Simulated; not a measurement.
# GeC+ (doublet): wave-function methods side by side at distance Ge1–C2 = 4.292 Å, cc-pVDZ, part 2 of 2

Gaussian basis; cc-pVDZ, core rule «outside noble gas», up to 15 orbitals frozen. Earlier steps stand in the parts before.

## (8) CASSCF and MRCISD+Q, 3 electrons in 3 orbitals

in.yaml

```yaml
crystal:
  periodic: [false, false, false]
  atoms:
    - {symbol: Ge, position_ang: [0.000000, 0.000000, 0.000000]}
    - {symbol: C, position_ang: [0.000000, 0.000000, 4.292000]}
basis:
  gaussian: {orbitals: cc-pVDZ}
total_charge: 1
magnetization: {spin_polarized: false, initial_magnetization: 1}
correlation: {method: fic_mrcisd_q, electrons: outside_noble_gas, active_space: {window: {electrons: 3, orbitals: 3}}}
```

The run is started by

```sh
> dft run in.yaml --threads 1 --pin off --events-out ev --progress --plain --max-ram 2393MiB
```

The log of the run (excerpt; [...] marks lines left out):

```text
Functional definition: HF
  name "HF"
  cite "Fock, Z. Phys. 61, 126 (1930) doi:10.1007/BF01340294"
  parent pbe
[...]
462 factors; integrals over basis functions are off by at most 3.2e-4 eV
[...]
mean field -57487.36272212 eV, -2112.6216137039 hartree, gradient 9.4e-6 eV, S^2 0.750000; 25 other end points of the search recorded, 0 dependent functions left out
reference -57487.36272212 eV, -2112.6216137039 hartree; 19, 18 occupied and 22, 23 virtual orbitals, 462 factors
state -57489.51547778 eV, -2112.7007260154 hartree
contracted CI cycle   1: correlation 0.00000000 eV, 0.0000000000 hartree, residual 1.20e1 eV
contracted CI cycle   2: correlation -3.19394814 eV, -0.1173754294 hartree, residual 1.83e0 eV
contracted CI cycle   3: correlation -3.28919509 eV, -0.1208756901 hartree, residual 4.52e-1 eV
[...]
contracted CI cycle  15: correlation -3.33328516 eV, -0.1224959704 hartree, residual 1.57e-2 eV
contracted CI cycle  16: correlation -3.33329264 eV, -0.1224962451 hartree, residual 8.13e-3 eV
contracted CI cycle  17: correlation -3.33329446 eV, -0.1224963120 hartree, residual 4.58e-3 eV
contracted CI cycle  18: correlation -3.33329505 eV, -0.1224963336 hartree, residual 1.94e-3 eV
contracted CI cycle  19: correlation -3.33329521 eV, -0.1224963395 hartree, residual 1.47e-3 eV
contracted CI cycle  20: correlation -3.33329538 eV, -0.1224963459 hartree, residual 1.88e-3 eV
contracted CI cycle  21: correlation -3.33329552 eV, -0.1224963509 hartree, residual 1.11e-3 eV
state -57487.87185105 eV, -2112.6403238471 hartree; corrected -57491.66506758 eV, -2112.7797219832 hartree
state -57489.51547778 eV, -2112.7007260154 hartree; corrected -57493.11096368 eV, -2112.8328576850 hartree
the orbitals are reached from a further start. From the first start the search ends at -57487.91655167 eV, -2112.6419665647 hartree
Total energy: -57493.11096368 eV, -2112.8328576850 hartree
```

Run time: 20 s. Hardware: 1 thread of Intel Xeon at 2.60GHz, shared host.

From the report: 3 determinants; active occupations 1.00, 1.00, 1.00.

## (9) CASSCF and NEVPT2, 3 electrons in 3 orbitals

Edit in.yaml of step 8 so:

```diff
@@ -9,2 +9,2 @@
 magnetization: {spin_polarized: false, initial_magnetization: 1}
-correlation: {method: fic_mrcisd_q, electrons: outside_noble_gas, active_space: {window: {electrons: 3, orbitals: 3}}}
+correlation: {method: sc_nevpt2, electrons: outside_noble_gas, active_space: {window: {electrons: 3, orbitals: 3}}}
```

Same command.

The log of the run (excerpt; [...] marks lines left out):

```text
Functional definition: HF
  name "HF"
  cite "Fock, Z. Phys. 61, 126 (1930) doi:10.1007/BF01340294"
  parent pbe
[...]
462 factors; integrals over basis functions are off by at most 3.2e-4 eV
[...]
mean field -57487.36272212 eV, -2112.6216137039 hartree, gradient 9.4e-6 eV, S^2 0.750000; 25 other end points of the search recorded, 0 dependent functions left out
reference -57487.36272212 eV, -2112.6216137039 hartree; 19, 18 occupied and 22, 23 virtual orbitals, 462 factors
state -57489.51547778 eV, -2112.7007260154 hartree
state -57489.51547778 eV, -2112.7007260154 hartree; corrected -57492.01905101 eV, -2112.7927306346 hartree
state -57487.91684088 eV, -2112.6419771926 hartree
state -57487.91684088 eV, -2112.6419771926 hartree; corrected -57490.24820214 eV, -2112.7276531386 hartree
state -57489.51547778 eV, -2112.7007260154 hartree; corrected -57492.01905101 eV, -2112.7927306346 hartree
state -57487.72266264 eV, -2112.6348412739 hartree
state -57487.72266264 eV, -2112.6348412739 hartree; corrected -57490.18801531 eV, -2112.7254413134 hartree
state -57489.51547778 eV, -2112.7007260154 hartree; corrected -57492.01905101 eV, -2112.7927306346 hartree
state -57487.69369958 eV, -2112.6337769012 hartree
state -57487.69369958 eV, -2112.6337769012 hartree; corrected -57490.17401007 eV, -2112.7249266306 hartree
state -57489.51547778 eV, -2112.7007260154 hartree; corrected -57492.01905101 eV, -2112.7927306346 hartree
state -57487.87185105 eV, -2112.6403238471 hartree
state -57487.87185105 eV, -2112.6403238471 hartree; corrected -57490.25987819 eV, -2112.7280822256 hartree
state -57489.51547778 eV, -2112.7007260154 hartree; corrected -57492.01905101 eV, -2112.7927306346 hartree
the orbitals are reached from a further start. From the first start the search ends at -57487.91655167 eV, -2112.6419665647 hartree
Total energy: -57492.01905101 eV, -2112.7927306346 hartree
```

Wall time 18 s (1 thread of Intel Xeon at 2.60GHz, shared host).

From the report: 3 determinants; active occupations 1.00, 1.00, 1.00.

## (10) CASSCF and MRCISD+Q, 7 electrons in 8 orbitals

in.yaml

```yaml
crystal:
  periodic: [false, false, false]
  atoms:
    - {symbol: Ge, position_ang: [0.000000, 0.000000, 0.000000]}
    - {symbol: C, position_ang: [0.000000, 0.000000, 4.292000]}
basis:
  gaussian: {orbitals: cc-pVDZ}
total_charge: 1
magnetization: {spin_polarized: false, initial_magnetization: 1}
correlation: {method: fic_mrcisd_q, electrons: outside_noble_gas, active_space: {window: {electrons: 7, orbitals: 8}, shells: [{species: C, l: s, shell: 2}, {species: C, l: p, shell: 2}, {species: Ge, l: s, shell: 4}, {species: Ge, l: p, shell: 4}]}}
```

Launched as before.

The log of the run (excerpt; [...] marks lines left out):

```text
Functional definition: HF
  name "HF"
  cite "Fock, Z. Phys. 61, 126 (1930) doi:10.1007/BF01340294"
  parent pbe
[...]
731 factors; integrals over basis functions are off by at most 1.7e-7 eV
[...]
mean field -57487.36274421 eV, -2112.6216145157 hartree, gradient 8.7e-6 eV, S^2 0.750000; 24 other end points of the search recorded, 0 dependent functions left out
reference -57487.36274421 eV, -2112.6216145157 hartree; 19, 18 occupied and 22, 23 virtual orbitals, 731 factors
state -57490.69184682 eV, -2112.7439567799 hartree
contracted CI cycle   1: correlation 0.00000000 eV, 0.0000000000 hartree, residual 1.05e1 eV
contracted CI cycle   2: correlation -2.20702908 eV, -0.0811068228 hartree, residual 1.66e0 eV
contracted CI cycle   3: correlation -2.25754464 eV, -0.0829632353 hartree, residual 2.02e-1 eV
contracted CI cycle   4: correlation -2.25843660 eV, -0.0829960143 hartree, residual 4.63e-2 eV
contracted CI cycle   5: correlation -2.25847917 eV, -0.0829975785 hartree, residual 9.32e-3 eV
contracted CI cycle   6: correlation -2.25848118 eV, -0.0829976524 hartree, residual 2.46e-3 eV
contracted CI cycle   7: correlation -2.25848130 eV, -0.0829976568 hartree, residual 5.32e-4 eV
state -57490.69184682 eV, -2112.7439567799 hartree; corrected -57493.06744828 eV, -2112.8312585233 hartree
Total energy: -57493.06744828 eV, -2112.8312585233 hartree
Checks for a lower state left out: starts, orbital_swaps
```

Run time: 9.5 s. Hardware: 1 thread of Intel Xeon at 2.60GHz, shared host.

From the report: 960 determinants; active occupations 1.96, 1.94, 1.00, 1.00, 1.00, 0.04, 0.03, 0.03.

## (11) CASSCF and NEVPT4(SD), 7 electrons in 8 orbitals

in.yaml

```yaml
crystal:
  periodic: [false, false, false]
  atoms:
    - {symbol: Ge, position_ang: [0.000000, 0.000000, 0.000000]}
    - {symbol: C, position_ang: [0.000000, 0.000000, 4.292000]}
basis:
  gaussian: {orbitals: cc-pVDZ}
total_charge: 1
magnetization: {spin_polarized: false, initial_magnetization: 1}
correlation: {method: fic_nevpt4_sd, electrons: outside_noble_gas, active_space: {window: {electrons: 7, orbitals: 8}, shells: [{species: C, l: s, shell: 2}, {species: C, l: p, shell: 2}, {species: Ge, l: s, shell: 4}, {species: Ge, l: p, shell: 4}]}}
```

Launched as before.

The log of the run (excerpt; [...] marks lines left out):

```text
Functional definition: HF
  name "HF"
  cite "Fock, Z. Phys. 61, 126 (1930) doi:10.1007/BF01340294"
  parent pbe
[...]
731 factors; integrals over basis functions are off by at most 1.7e-7 eV
[...]
mean field -57487.36274421 eV, -2112.6216145157 hartree, gradient 8.7e-6 eV, S^2 0.750000; 24 other end points of the search recorded, 0 dependent functions left out
reference -57487.36274421 eV, -2112.6216145157 hartree; 19, 18 occupied and 22, 23 virtual orbitals, 731 factors
state -57490.69184682 eV, -2112.7439567799 hartree
state -57490.69184682 eV, -2112.7439567799 hartree; corrected -57493.00750208 eV, -2112.8290555411 hartree
Total energy: -57493.00750208 eV, -2112.8290555411 hartree
Checks for a lower state left out: starts, orbital_swaps
```

Wall time 9.5 s (1 thread of Intel Xeon at 2.60GHz, shared host).

From the report: 960 determinants; active occupations 1.96, 1.94, 1.00, 1.00, 1.00, 0.04, 0.03, 0.03.

## (12) CASSCF and NEVPT2, 7 electrons in 8 orbitals

in.yaml

```yaml
crystal:
  periodic: [false, false, false]
  atoms:
    - {symbol: Ge, position_ang: [0.000000, 0.000000, 0.000000]}
    - {symbol: C, position_ang: [0.000000, 0.000000, 4.292000]}
basis:
  gaussian: {orbitals: cc-pVDZ}
total_charge: 1
magnetization: {spin_polarized: false, initial_magnetization: 1}
correlation: {method: sc_nevpt2, electrons: outside_noble_gas, active_space: {window: {electrons: 7, orbitals: 8}, shells: [{species: C, l: s, shell: 2}, {species: C, l: p, shell: 2}, {species: Ge, l: s, shell: 4}, {species: Ge, l: p, shell: 4}]}}
```

The command is unchanged.

The log of the run (excerpt; [...] marks lines left out):

```text
Functional definition: HF
  name "HF"
  cite "Fock, Z. Phys. 61, 126 (1930) doi:10.1007/BF01340294"
  parent pbe
[...]
731 factors; integrals over basis functions are off by at most 1.7e-7 eV
[...]
mean field -57487.36274421 eV, -2112.6216145157 hartree, gradient 8.7e-6 eV, S^2 0.750000; 24 other end points of the search recorded, 0 dependent functions left out
reference -57487.36274421 eV, -2112.6216145157 hartree; 19, 18 occupied and 22, 23 virtual orbitals, 731 factors
state -57490.69184682 eV, -2112.7439567799 hartree
state -57490.69184682 eV, -2112.7439567799 hartree; corrected -57492.45149517 eV, -2112.8086226642 hartree
Total energy: -57492.45149517 eV, -2112.8086226642 hartree
Checks for a lower state left out: starts, orbital_swaps
```

Run time: 8.5 s. Hardware: 1 thread of Intel Xeon at 2.60GHz, shared host.

From the report: 960 determinants; active occupations 1.96, 1.94, 1.00, 1.00, 1.00, 0.04, 0.03, 0.03.

## (13) How many determinants matter

Natural occupations of the CASSCF valence state about the gap (report; correlated orbitals 1 to 8): 1.955, 1.938, 1.000, 1.000, 1.000, 0.045, 0.031, 0.031. The count of effectively unpaired electrons, Σ n²(2 − n)², is 3.04; a single determinant of this spin has 1.

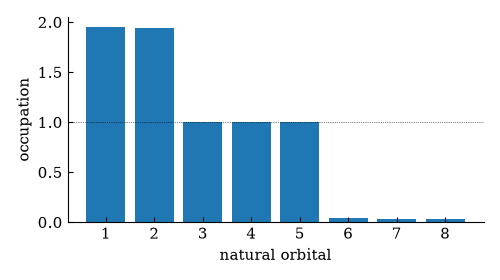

Natural occupations of the CASSCF valence state.

## (14) All levels against the top one

No level here is safe as a reference; UCCSDT(Q) serves as a yardstick only. Rows without a time are mean-field rows or come out of runs for another level: lower rungs of the coupled-cluster runs, CASSCF and MRCISD of the multireference runs, or the Hartree-Fock search. The times of UCCSD(T) include forces.

Differences are taken before rounding.

```csv
method,energy from the lowest UHF (kcal/mol),from UCCSDT(Q) (kcal/mol),time
UHF,0.00,+76.55,
UMP2,-52.32,+24.23,
UCCSD,-75.28,+1.27,
UCCSD(T),-76.19,+0.37,31 s
BCCD(T),-75.93,+0.63,32 s
UCCSDT,-76.53,+0.02,
UCCSDT(Q),-76.55,0,40 s
CASSCF pair,4.77,+81.33,
NEVPT2 pair,-52.96,+23.59,18 s
MRCISD pair,-71.20,+5.35,
MRCISD+Q pair,-78.14,-1.59,20 s
CASSCF valence,-22.36,+54.20,
NEVPT2 valence,-62.93,+13.62,8.5 s
NEVPT4(SD) valence,-75.76,+0.80,9.5 s
MRCISD valence,-74.44,+2.12,
MRCISD+Q valence,-77.14,-0.58,9.5 s
```

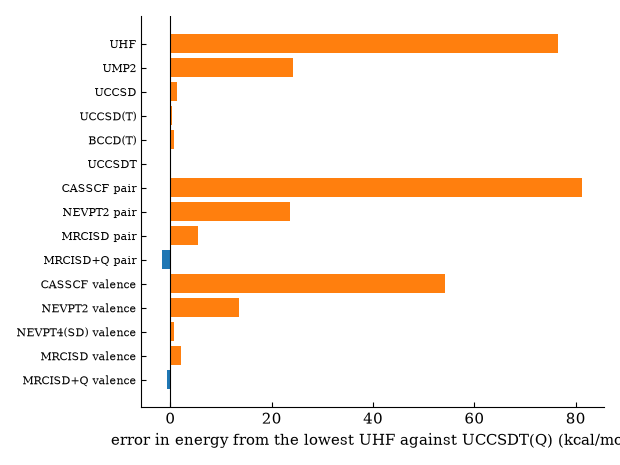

How far each level lands from UCCSDT(Q).

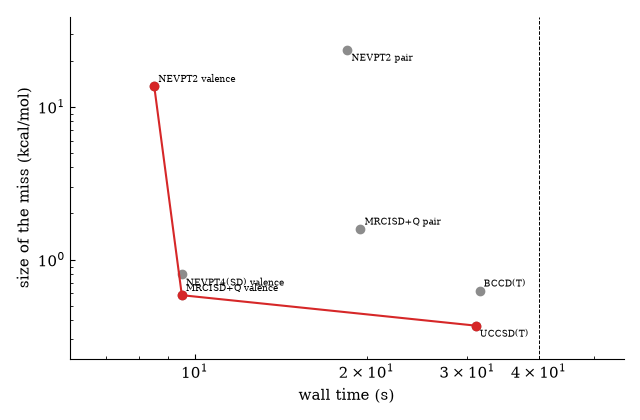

Miss against cost. Red marks the levels that no quicker level drawn beats (of those quicker than the yardstick), and the dashed line is the time of UCCSDT(Q). Times are from a shared host.

Not comparable, so not listed: CISD as a restricted active space (open shells left free, so some higher excitations enter); CCSDT(Q) on ROHF (they don't share determinant, frozen orbitals or solution with the rows shown, or repeat one).

The program flags BCCD(T) as in doubt (see the logs), so those rows may rest on another solution.

## (15) Summary of results

What follows sums up all 2 parts.

```
                      quantity            value
 UCCSDT(Q) from the UHF energy       -3.3197 eV
           UMP2 from UCCSDT(Q)  +24.23 kcal/mol
       UCCSD(T) from UCCSDT(Q)   +0.37 kcal/mol
    NEVPT2 pair from UCCSDT(Q)  +23.59 kcal/mol
  MRCISD+Q pair from UCCSDT(Q)   -1.59 kcal/mol
 NEVPT2 valence from UCCSDT(Q)  +13.62 kcal/mol
effectively unpaired electrons             3.04
```

**Reading.** UCCSD(T) misses by +0.37 kcal/mol, 0.5 % of the correlation energy. The occupations show strong static correlation (3.0 unpaired electrons where one determinant has 1). Warnings: spin contamination.
